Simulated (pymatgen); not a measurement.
# Ca₂Cu with part of its Ca replaced by Ba

Ca₂Cu (space group Pnma, No. 62); a = 6.065 Å, b = 4.124 Å and c = 14.655 Å (computed by DFT). Kinematic patterns for Mo Kα radiation (0.7107 Å), with 5 %, 20 % and 40 % of the Ca atoms replaced at random by Ba. Each pattern is scaled to its strongest line.

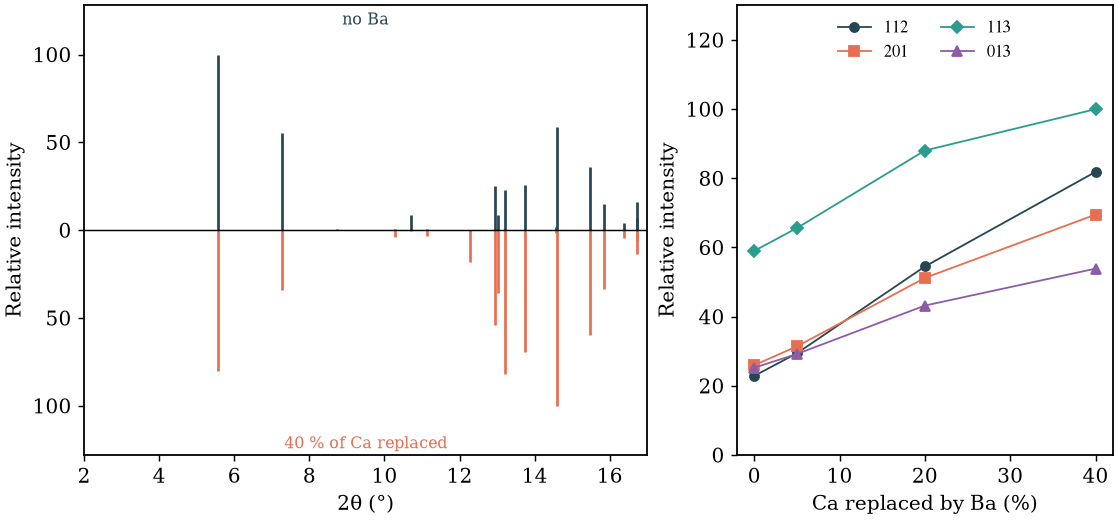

(112) at 13.20° changes most, from 23 % of the strongest line to 82 %. Ba has 56 electrons, Ca 20, so the site scatters X-rays more strongly, and lines in which it adds to or cancels the other atoms grow or fade. The cell was kept fixed, so the lines stay where they are; in a real solid solution the lattice constants would change too and shift them. Whether Ca₂Cu takes this structure at room conditions isn't tested here.

Wall times of the underlying runs (pymatgen, X-ray powder pattern, Ca2Cu): 4 runs, 1.2 s each, on 1 thread of Arm Neoverse V2, shared host.
